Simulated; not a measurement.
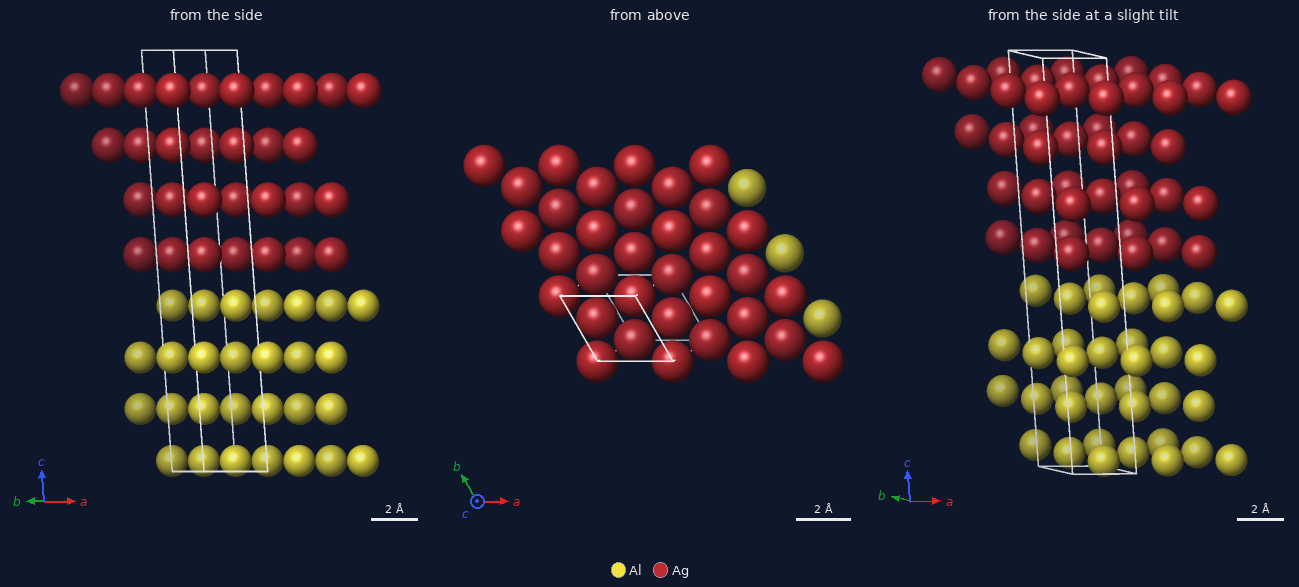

A spheres-only picture of a periodic stack of two materials, seen from the side, from above and from the side at a slight tilt; the box is the simulation cell in a reduced setting, and 3×3 cells are drawn in the plane (a layer on the cell's face shows at both ends).

Question: State the materials and surface orientations.

Answer: Al (1 1 1) (Fm-3m, 4 atoms) and Ag (1 1 1) (Fm-3m, 4 atoms).

Question: Give the in-plane cell and the period of the stack.

Answer: The in-plane vectors are 2.82 and 2.82 Å long, those of Al, to which Ag is strained; the stack repeats after 18.7 Å.

The atoms and the stacking vector were relaxed with DFT r2SCAN, scalar-relativistic, plane waves, PAW, the in-plane cell held. The two parents, named as they started, are listed structures, not always the stable forms, and thin layers can change their stacking on relaxation.

Time and hardware: a run of the r2SCAN cell relaxation behind this (8 atoms in its input) needed 2.2 min of wall time on 2 threads of Arm Neoverse V2, with a peak memory of 1.2 GiB. The host was shared, and the program was a development build.
